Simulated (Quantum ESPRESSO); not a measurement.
# Angle-resolved view of the (101) face of In (6-atom slab), part 2 of 3

How far below the vacuum do the levels of the (101) face of In (6-atom slab) lie, and where along the normal do they sit? Spin–orbit coupling is left out of the bands unless a step names it.

Quantum ESPRESSO 7.5; DFT, PBEsol, plane waves, ultrasoft GBRV pseudopotentials, scalar-relativistic.

So far: Set-up; Relaxing the atoms; Self-consistent run; Planar potential and vacuum level.

## (5) Projected DOS and spectra

projwfc.x splits the states by atom and shell, which the spectra need, since each shell has its own cross section.

Input file projwfc.in:

```
&projwfc
  prefix = 'pes'
  outdir = './tmp'
  filpdos = 'pes'
  ngauss = 0
  degauss = 0.01102
  DeltaE = 0.05
  Emin = -26.2
  Emax = 15.8
/
```

Run with:

```bash
$ OMP_NUM_THREADS=1 mpirun -n 4 projwfc.x -in projwfc.in > projwfc.out
```

What it wrote:

```text
[banner, memory and clock lines left out]
Program PROJWFC v.7.5 starts

          URL

     ./tmp/pes.save/

     IMPORTANT: XC functional enforced from input :
     Exchange-correlation= PBESOL
                           (   1   4  10   8   0   0   0)
     Any further DFT definition will be discarded
     Please, verify this is what you really want

     negative rho (up, down):  9.676E-05 0.000E+00

     Gaussian broadening (read from input): ngauss,degauss=   0    0.011020

     Calling projwave ....
     one sub-group per band group will be used

     linear algebra parallelized on   4 procs

  Problem Sizes
  natomwfc =           54
  nx       =           27
  nbnd     =           49
  nkstot   =          244
  npwx     =         2251
  nkb      =          108

     Atomic states used for projection
     (read from pseudopotential files):

     state #   1: atom   1 (In ), wfc  1 (l=2 m= 1)
     state #   2: atom   1 (In ), wfc  1 (l=2 m= 2)
     state #   3: atom   1 (In ), wfc  1 (l=2 m= 3)
     state #   4: atom   1 (In ), wfc  1 (l=2 m= 4)
     state #   5: atom   1 (In ), wfc  1 (l=2 m= 5)
     state #   6: atom   1 (In ), wfc  2 (l=0 m= 1)
     state #   7: atom   1 (In ), wfc  3 (l=1 m= 1)
     state #   8: atom   1 (In ), wfc  3 (l=1 m= 2)
     state #   9: atom   1 (In ), wfc  3 (l=1 m= 3)
     state #  10: atom   2 (In ), wfc  1 (l=2 m= 1)
     state #  11: atom   2 (In ), wfc  1 (l=2 m= 2)
     state #  12: atom   2 (In ), wfc  1 (l=2 m= 3)
     state #  13: atom   2 (In ), wfc  1 (l=2 m= 4)
     state #  14: atom   2 (In ), wfc  1 (l=2 m= 5)
     state #  15: atom   2 (In ), wfc  2 (l=0 m= 1)
     state #  16: atom   2 (In ), wfc  3 (l=1 m= 1)
[...]
state #  47: atom   6 (In ), wfc  1 (l=2 m= 2)
     state #  48: atom   6 (In ), wfc  1 (l=2 m= 3)
     state #  49: atom   6 (In ), wfc  1 (l=2 m= 4)
     state #  50: atom   6 (In ), wfc  1 (l=2 m= 5)
     state #  51: atom   6 (In ), wfc  2 (l=0 m= 1)
     state #  52: atom   6 (In ), wfc  3 (l=1 m= 1)
     state #  53: atom   6 (In ), wfc  3 (l=1 m= 2)
     state #  54: atom   6 (In ), wfc  3 (l=1 m= 3)

 k =   0.0000000000  0.0000000000  0.0000000000
==== e(   1) =   -10.80084 eV ====
     psi = 0.173*[#  46]+0.173*[#   1]+0.161*[#  19]+0.161*[#  28]+0.153*[#  37]
          +0.153*[#  10]+0.003*[#  15]+0.003*[#  42]+0.003*[#  24]+0.003*[#  33]
          +0.002*[#   6]+0.002*[#  51]+0.001*[#  14]+0.001*[#  41]+0.001*[#   5]
          +0.001*[#  50]
    |psi|^2 = 0.999
==== e(   2) =   -10.79772 eV ====
     psi = 0.156*[#   1]+0.156*[#  46]+0.093*[#  19]+0.093*[#  28]+0.054*[#  14]
          +0.054*[#  41]+0.051*[#  23]+0.051*[#  32]+0.025*[#  20]+0.025*[#  29]
          +0.022*[#  13]+0.022*[#  40]+0.021*[#  11]+0.021*[#  22]+0.021*[#  31]
          +0.021*[#  38]+0.017*[#   5]+0.017*[#  50]+0.010*[#  10]+0.010*[#  37]
          +0.008*[#  21]+0.008*[#  30]+0.007*[#   4]+0.007*[#  49]+0.006*[#  12]
          +0.006*[#  39]+0.006*[#   2]+0.006*[#  47]+0.002*[#   3]+0.002*[#  48]

    |psi|^2 = 0.999
==== e(   3) =   -10.79340 eV ====
     psi = 0.253*[#  10]+0.253*[#  37]+0.177*[#   1]+0.177*[#  46]+0.018*[#  14]
          +0.018*[#  41]+0.016*[#  23]+0.016*[#  32]+0.009*[#  20]+0.009*[#  29]
          +0.007*[#  13]+0.007*[#  40]+0.007*[#  22]+0.007*[#  31]+0.003*[#   2]
          +0.003*[#  21]+0.003*[#  30]+0.003*[#  47]+0.002*[#  15]+0.002*[#  42]
          +0.002*[#   6]+0.002*[#  51]+0.002*[#  11]+0.002*[#  38]
    |psi|^2 = 0.999
==== e(   4) =   -10.78452 eV ====
     psi = 0.200*[#   1]+0.200*[#  46]+0.117*[#  10]+0.117*[#  37]+0.056*[#  14]
          +0.056*[#  41]+0.033*[#   5]+0.033*[#  50]+0.032*[#  19]+0.032*[#  28]
          +0.023*[#  13]+0.023*[#  40]+0.014*[#   4]+0.014*[#  49]+0.007*[#  11]
          +0.007*[#  38]+0.006*[#   2]+0.006*[#  47]+0.004*[#  20]+0.004*[#  29]
          +0.002*[#  12]+0.002*[#  39]+0.002*[#   3]+0.002*[#  48]+0.001*[#  23]
          +0.001*[#  32]+0.001*[#  21]+0.001*[#  30]
    |psi|^2 = 0.999
==== e(   5) =   -10.77650 eV ====
     psi = 0.243*[#  19]+0.243*[#  28]+0.077*[#  10]+0.077*[#  37]+0.064*[#  14]
          +0.064*[#  41]+0.056*[#   1]+0.056*[#  46]+0.026*[#  13]+0.026*[#  40]
          +0.013*[#  23]+0.013*[#  32]+0.005*[#  22]+0.005*[#  31]+0.005*[#   2]
[...]
+0.001*[#   3]+0.001*[#  48]
    |psi|^2 = 0.999
==== e(   6) =   -10.77184 eV ====
     psi = 0.184*[#  28]+0.184*[#  19]+0.096*[#  10]+0.096*[#  37]+0.093*[#   1]
[...]
|psi|^2 = 0.999
==== e(   7) =   -10.76343 eV ====
     psi = 0.206*[#  23]+0.206*[#  32]+0.094*[#  14]+0.094*[#  41]+0.083*[#  22]
[...]
+0.002*[#  46]
    |psi|^2 = 0.999
==== e(   8) =   -10.75213 eV ====
     psi = 0.177*[#  14]+0.177*[#  41]+0.118*[#   5]+0.118*[#  50]+0.071*[#  13]
[...]
+0.001*[#   1]+0.001*[#  46]+0.001*[#  12]+0.001*[#  39]
    |psi|^2 = 0.999
==== e(   9) =   -10.73166 eV ====
     psi = 0.189*[#   5]+0.189*[#  50]+0.105*[#  23]+0.105*[#  32]+0.077*[#   4]
[...]
+0.011*[#  46]+0.010*[#  10]+0.010*[#  37]
    |psi|^2 = 0.999
==== e(  10) =   -10.71426 eV ====
     psi = 0.181*[#   5]+0.181*[#  50]+0.073*[#   4]+0.073*[#  49]+0.069*[#  23]
[...]
+0.002*[#  38]+0.002*[#  47]
    |psi|^2 = 0.999
==== e(  11) =   -10.70343 eV ====
     psi = 0.135*[#  10]+0.135*[#  37]+0.081*[#  14]+0.081*[#  41]+0.073*[#   5]
[...]
+0.003*[#  48]+0.002*[#  20]+0.002*[#  29]
    |psi|^2 = 0.999
==== e(  12) =   -10.69663 eV ====
     psi = 0.190*[#  19]+0.190*[#  28]+0.094*[#  10]+0.094*[#  37]+0.066*[#  23]
[...]
|psi|^2 = 0.999
==== e(  13) =   -10.68994 eV ====
     psi = 0.125*[#  13]+0.125*[#  40]+0.118*[#  22]+0.118*[#  31]+0.056*[#  21]
[...]
+0.006*[#   5]+0.006*[#  50]+0.005*[#   2]+0.005*[#  47]
    |psi|^2 = 0.999
==== e(  14) =   -10.67757 eV ====
     psi = 0.225*[#  13]+0.225*[#  40]+0.091*[#  14]+0.091*[#  41]+0.089*[#  22]
[...]
|psi|^2 = 0.999
==== e(  15) =   -10.66868 eV ====
     psi = 0.147*[#  22]+0.147*[#  31]+0.081*[#   4]+0.081*[#  49]+0.069*[#  13]
[...]
|psi|^2 = 1.000
==== e(  16) =   -10.66476 eV ====
     psi = 0.173*[#  13]+0.173*[#  40]+0.091*[#  22]+0.091*[#  31]+0.070*[#   4]
[...]
|psi|^2 = 1.000
[...]
+0.002*[#  30]+0.001*[#  11]+0.001*[#  38]
[...]
+0.001*[#  11]+0.001*[#  38]+0.001*[#   2]+0.001*[#  47]
[...]
+0.013*[#   3]+0.013*[#  48]+0.006*[#   4]+0.006*[#  49]
[...]
+0.005*[#  23]+0.005*[#  32]+0.002*[#  22]+0.002*[#  31]
[...]
+0.001*[#  50]+0.001*[#  22]+0.001*[#  31]
[...]
+0.004*[#  20]+0.004*[#  29]+0.003*[#  23]+0.003*[#  32]
[...]
+0.016*[#  12]+0.016*[#  39]+0.001*[#   5]+0.001*[#  50]
[...]
+0.002*[#  50]
[...]
+0.002*[#  22]+0.002*[#  31]
[...]
+0.004*[#   4]+0.004*[#  49]+0.002*[#   5]+0.002*[#  50]
[...]
+0.001*[#   5]+0.001*[#  50]
[...]
+0.002*[#  16]+0.002*[#  43]
[...]
+0.008*[#   7]+0.008*[#  52]
[...]
+0.001*[#   1]+0.001*[#  46]
[...]
+0.002*[#  46]
[...]
+0.002*[#  37]+0.001*[#   1]+0.001*[#  46]
[...]
+0.001*[#  24]+0.001*[#  33]
[...]
+0.005*[#   6]+0.005*[#  51]+0.002*[#  19]+0.002*[#  28]
[...]
+0.002*[#  10]+0.002*[#  37]
[...]
+0.023*[#   6]+0.023*[#  51]
[...]
+0.002*[#   6]+0.002*[#  51]
[...]
+0.001*[#  15]+0.001*[#  42]
[...]
+0.008*[#   9]+0.008*[#  54]
[...]
+0.014*[#  27]+0.014*[#  36]
[...]
+0.001*[#  24]+0.001*[#  33]
[...]
k =   0.0000000000  0.0538667548  0.0000000000
[...]
+0.001*[#  21]+0.001*[#  30]
[...]
+0.001*[#  29]
[...]
+0.003*[#  29]+0.003*[#  49]+0.002*[#  11]+0.002*[#  38]
[...]
+0.002*[#  39]
[...]
+0.002*[#   2]+0.002*[#  47]+0.002*[#  12]+0.002*[#  39]
[...]
+0.009*[#  37]+0.005*[#   1]+0.005*[#  46]
[...]
+0.001*[#  37]
[...]
+0.007*[#   2]+0.007*[#  47]+0.002*[#  10]+0.002*[#  37]
[...]
+0.002*[#  47]+0.002*[#  11]+0.002*[#  38]
[...]
+0.014*[#  13]+0.014*[#  40]+0.006*[#   4]+0.006*[#  49]
[...]
+0.001*[#  28]
[...]
+0.005*[#   4]+0.005*[#  49]+0.003*[#   5]+0.003*[#  50]
[...]
+0.003*[#  32]+0.001*[#   5]+0.001*[#  50]
[...]
+0.002*[#  31]+0.002*[#  40]+0.001*[#   4]+0.001*[#  49]
[...]
+0.001*[#  43]+0.001*[#  27]+0.001*[#  36]
[...]
+0.002*[#  36]+0.001*[#  18]+0.001*[#  45]
[...]
+0.001*[#  46]
[...]
+0.001*[#  36]
[...]
+0.002*[#  42]+0.001*[#   6]+0.001*[#  51]
[...]
k =   0.0000000000  0.1077335096  0.0000000000
[...]
+0.001*[#  51]
[...]
+0.002*[#  37]+0.001*[#   2]+0.001*[#  47]
[...]
+0.001*[#  30]
[...]
+0.005*[#  37]+0.002*[#   2]+0.002*[#  47]
[...]
+0.003*[#  46]+0.001*[#  21]+0.001*[#  30]
[...]
+0.003*[#  29]
[...]
+0.001*[#  29]
[...]
+0.001*[#  28]
[...]
+0.003*[#  28]
[...]
+0.004*[#  36]+0.001*[#  16]+0.001*[#  43]
[...]
k =   0.0000000000  0.1616002645  0.0000000000
[...]
+0.004*[#   9]+0.004*[#  54]
[...]
+0.002*[#   6]+0.002*[#  51]
[...]
+0.001*[#  15]+0.001*[#  42]
[...]
+0.007*[#   8]+0.007*[#  53]+0.004*[#  15]+0.004*[#  42]
[...]
+0.005*[#  15]+0.005*[#  42]+0.004*[#   6]+0.004*[#  51]
[...]
+0.002*[#  15]+0.002*[#  42]
[...]
k =   0.0000000000  0.2154670193  0.0000000000
[...]
+0.002*[#  32]+0.002*[#  38]+0.001*[#  14]+0.001*[#  41]
[...]
+0.004*[#  32]+0.001*[#  14]+0.001*[#  41]
[...]
+0.004*[#   4]+0.004*[#  49]+0.002*[#  22]+0.002*[#  31]
[...]
psi
[... cut ...]
0.032*[#  43]+0.029*[#  25]+0.029*[#  34]+0.028*[#  15]
[...]
+0.021*[#   6]+0.021*[#  51]+0.007*[#  18]+0.007*[#  45]
[...]
+0.006*[#  15]+0.006*[#  42]
[...]
+0.001*[#  32]
[...]
+0.001*[#  41]
[...]
+0.001*[#  50]
[...]
+0.010*[#  27]+0.010*[#  36]+0.002*[#  14]+0.002*[#  41]
[...]
+0.001*[#  32]
[...]
+0.002*[#  50]
[...]
+0.013*[#   6]+0.013*[#  25]+0.013*[#  34]+0.013*[#  51]
[...]
+0.004*[#   9]+0.004*[#  54]
[...]
+0.001*[#  50]
[...]
k =  -0.5000000000 -0.4795583206  0.0000000000
[...]
+0.004*[#  37]+0.003*[#   4]+0.004*[#  49]
[...]
+0.001*[#  15]+0.001*[#  42]
[...]
+0.002*[#  28]+0.001*[#  27]+0.001*[#  36]
[...]
+0.006*[#  46]+0.004*[#  10]+0.004*[#  37]
[...]
+0.001*[#  16]+0.001*[#  43]
[...]
+0.005*[#  50]+0.004*[#  22]+0.004*[#  31]
[...]
+0.007*[#  40]+0.006*[#  22]+0.006*[#  31]
[...]
+0.004*[#  50]
    |psi|^2 = 1.000
==== e(  22) =   -10.45788 eV ====
     psi = 0.066*[#   4]+0.066*[#  49]+0.061*[#  22]+0.061*[#  31]+0.057*[#  20]
[...]
+0.014*[#  41]+0.011*[#  21]+0.011*[#  30]
    |psi|^2 = 1.000
==== e(  23) =   -10.44671 eV ====
     psi = 0.125*[#  13]+0.125*[#  40]+0.084*[#   4]+0.084*[#  49]+0.064*[#  10]
[...]
|psi|^2 = 1.000
==== e(  24) =   -10.44255 eV ====
     psi = 0.211*[#  22]+0.211*[#  31]+0.088*[#  13]+0.088*[#  40]+0.048*[#  23]
[...]
+0.001*[#  48]
    |psi|^2 = 1.000
==== e(  25) =   -10.43434 eV ====
     psi = 0.260*[#   4]+0.260*[#  49]+0.090*[#  13]+0.090*[#  40]+0.052*[#   5]
[...]
+0.001*[#  23]+0.001*[#  32]+0.001*[#  48]
    |psi|^2 = 1.000
==== e(  26) =   -10.42860 eV ====
     psi = 0.131*[#  13]+0.131*[#  40]+0.075*[#  22]+0.075*[#  31]+0.067*[#  14]
[...]
|psi|^2 = 1.000
==== e(  27) =   -10.42293 eV ====
     psi = 0.257*[#   4]+0.257*[#  49]+0.049*[#   5]+0.049*[#  50]+0.047*[#  10]
[...]
+0.011*[#  47]+0.009*[#  11]+0.009*[#  38]+0.009*[#  22]+0.009*[#  31]
          +0.008*[#   1]+0.008*[#  46]+0.007*[#  14]+0.007*[#  41]+0.006*[#   3]
          +0.006*[#  48]+0.006*[#  19]+0.006*[#  28]+0.002*[#  23]+0.002*[#  32]

    |psi|^2 = 1.000
==== e(  28) =   -10.41862 eV ====
     psi = 0.135*[#  22]+0.135*[#  31]+0.096*[#  13]+0.096*[#  40]+0.065*[#  10]
          +0.065*[#  37]+0.056*[#   4]+0.056*[#  49]+0.053*[#  19]+0.053*[#  28]
          +0.028*[#  20]+0.028*[#  29]+0.017*[#  23]+0.017*[#  32]+0.012*[#  11]
          +0.012*[#  38]+0.008*[#   5]+0.008*[#  50]+0.007*[#  12]+0.007*[#  39]
          +0.006*[#   3]+0.006*[#  48]+0.005*[#  14]+0.005*[#  41]+0.004*[#  21]
          +0.004*[#  30]+0.004*[#   2]+0.004*[#  47]+0.003*[#   1]+0.003*[#  46]

    |psi|^2 = 1.000
==== e(  29) =   -10.40349 eV ====
     psi = 0.167*[#  22]+0.167*[#  31]+0.070*[#  13]+0.070*[#  40]+0.065*[#  10]
          +0.065*[#  37
```

Elapsed: 6 s, on 4 MPI ranks of Intel Xeon 6975P-C (Granite Rapids), shared host.

Numbers from this step:

* zero of energy: Fermi level
* share of occupied states in no projected shell: 0.0023 of the occupied states in the window
* DOS at the Fermi level: 2.781 states/eV/cell

The DOS has structure finer than the step of the table below, so its rows give means over 2 eV, whole bins alone (the curve runs from -15.2 to 2.31 eV). Peaks (eV: height): total -14.4: 120; In 5p -14.5: 0.368, -0.7: 2.61, 1.5: 2.76; In 5s -4.4: 1.59, 0.8: 0.756; In 4d -14.4: 120.

DOS against E, zero at the Fermi level; means over each step; values in states/eV/cell:

```csv
E (eV),total,In 5p,In 5s,In 4d
-14,30.0,0.0772,0.0293,29.9
-12,0,0,0,0
-10,0.0942,0.0123,0.0815,0
-8,1.06,0.349,0.705,0.00357
-6,1.74,0.715,0.999,0.0129
-4,2.28,0.810,1.43,0.0199
-2,2.30,1.42,0.835,0.0138
0,3.05,2.29,0.668,0.0188
```

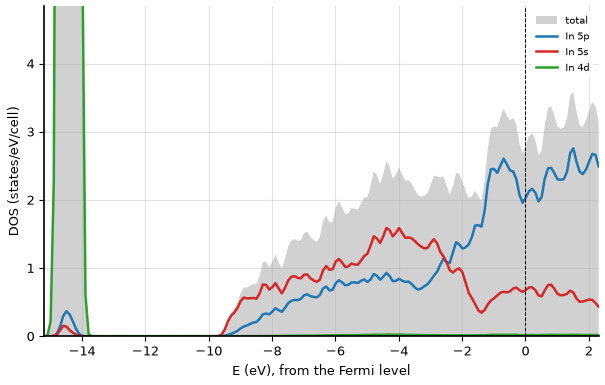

DOS against E. The peaks of deep states run off the scale.

Simulated valence spectra by photon energy, shown to 13 eV, since a deeper line would dwarf them at some energies; the 100 % can be that line's tail at the edge; this run's widths, added to any smearing of the DOS itself: Gaussian 0.2 eV, Lorentzian 0.1 eV. Table of intensity by binding energy, zero at the Fermi level; values in % of the maximum within 13 eV:

```csv
binding energy (eV),21.2 eV,100 eV,1486.7 eV,2984.3 eV,8047.8 eV
0,43.4,28.9,30.8,41.4,35.5
2,54.5,54.8,54.1,75.6,70.6
4,34.9,78.3,69.4,98.7,99.2
6,31.0,58.7,52.4,73.4,72.0
8,15.0,38.5,35.0,48.1,47.3
10,0.289,10.9,10.9,8.41,3.03
12,-,34.9,34.9,25.5,7.10
```

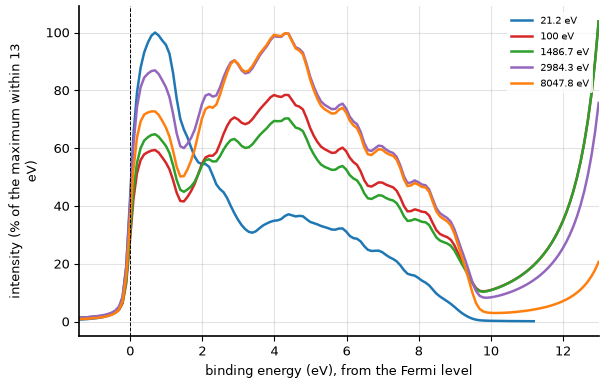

Intensity, plotted against binding energy.

Maxima picked by a test of local sharpness, so broad peaks and shoulders can be missing; peaks within 0.45 eV of a curve's cut are left out. Valence peaks, by row:

```csv
photon energy (eV),binding energy (eV),height (% of the maximum within 13 eV),main shell,its share (%)
21.2,5.864,32.34,In 5p,97.01
21.2,4.414,37.15,In 5p,96.44
21.2,0.6641,100,In 5p,99.44
100,14.41,20290,In 4d,99.97
100,7.914,38.88,In 5s,75.35
100,6.914,48.27,In 5s,75.61
100,5.864,60.23,In 5s,76.17
100,4.364,78.63,In 5s,78.85
100,4.014,78.4,In 5s,79.93
100,2.914,70.64,In 5s,79.75
100,0.6641,59.43,In 5p,48.08
1487,14.41,20070,In 4d,99.96
1487,7.914,35.49,In 5s,67.7
1487,6.914,43.8,In 5s,66.55
1487,5.864,53.9,In 5s,66.52
1487,4.364,70.53,In 5s,70.73
1487,2.864,63.26,In 5s,70.05
1487,2.164,56.27,In 5s,56.2
1487,0.6641,64.9,In 5p,59.68
2984,14.41,14598,In 4d,99.93
2984,7.914,48.88,In 5s,75.66
2984,6.914,61.02,In 5s,73.43
2984,5.864,75.51,In 5s,72.92
2984,4.364,100,In 5s,76.72
2984,4.014,98.86,In 5s,77.81
2984,2.864,90.49,In 5s,75.25
2984,2.164,78.86,In 5s,61.73
2984,0.6641,87.02,In 5p,58.61
8048,14.41,3958,In 4d,99.77
8048,7.914,47.98,In 5s,86.13
8048,6.914,59.78,In 5s,83.7
8048,5.864,74.04,In 5s,83
8048,4.314,100,In 5s,85.85
8048,4.014,99.32,In 5s,86.48
8048,2.864,90.38,In 5s,84.1
8048,0.6641,72.85,In 5s,49.39
```

Sums over each group's atoms; left-over states aren't shared out by site. Site centres, by row:

```csv
group,element,shell,occupied states,centre of occupied part (eV),centre up to the window's top (eV)
layer 1,In,4d,9.983,-14.4,-14.39
layer 1,In,5s,1.536,-4.513,-3.869
layer 1,In,5p,1.444,-2.889,-1.025
layer 2,In,4d,9.979,-14.39,-14.38
layer 2,In,5s,1.428,-4.739,-3.773
layer 2,In,5p,1.569,-3.351,-1.782
layer 3,In,4d,9.977,-14.38,-14.37
layer 3,In,5s,1.441,-4.674,-3.817
layer 3,In,5p,1.549,-3.384,-1.706
other layers,In,4d,29.94,-14.39,-14.38
other layers,In,5s,4.405,-4.639,-3.82
other layers,In,5p,4.563,-3.216,-1.49
```

Window up to 2.3 eV. Shell moments, by row:

```csv
element,shell,occupied states an atom,centre of occupied part (eV),rms width of occupied part (eV),centre up to the window's top (eV),rms width up to the window's top (eV)
In,4d,9.98,-14.39,0.5234,-14.38,0.6724
In,5s,1.468,-4.639,2.439,-3.82,3.036
In,5p,1.521,-3.216,2.798,-1.49,3.119
```

The spectra weight each projected shell by its atomic cross section (Dirac–Hartree–Slater) and angular factor, for unpolarised light with the analyser at 54.7° from the beam. Broadening, on top of any smearing of the DOS itself: a Gaussian of 0.2 eV and a Lorentzian of 0.1 eV plus 0 times the binding energy (full widths), Fermi edge at 77 K. Each atom is damped by exp[−depth/(λ cos θ)], θ = 0° from the normal, λ from the universal curve. Curves are cut 10 eV under the photon energy, above any shell that the free atom's threshold puts out of reach, or at the lower edge of the window: 11.2 eV at 21.2 eV, 15.2 eV at 100 eV, 15.2 eV at 1486.7 eV, 15.2 eV at 2984.3 eV and 15.2 eV at 8047.8 eV. Dipole terms alone, which is rough above 3 keV; no background, satellites or final-state effects.

Share of each shell in the spectrum's area (%), by photon energy:

```csv
shell,21.2 eV,100 eV,1486.7 eV,2984.3 eV,8047.8 eV
In 4d,0.0,96.3,96.5,93.2,79.0
In 5s,2.1,2.9,2.3,4.7,16.6
In 5p,97.9,0.8,1.2,2.0,4.4
```

At the Fermi level the DOS is 2.78 states/eV a cell, and on the broadened curves In 5p holds 73 % of the total there.

(Part 2 of 3 ends here.)

[Logs are printed without paths, hosts, clocks, repeated set-up lines and the standing remarks that a program may print on its own settings, such as how far it seeks lower states.]

[Hosts, paths, dates, database ids (printed as entryN), source tags and the programs' standing remarks are cut or masked in the printed files.]

[Maps of the electrostatic potential energy from the unnamed code leave out the sawtooth potential of an applied field or a dipole correction, so their vacuum need not be flat; work functions include it.]
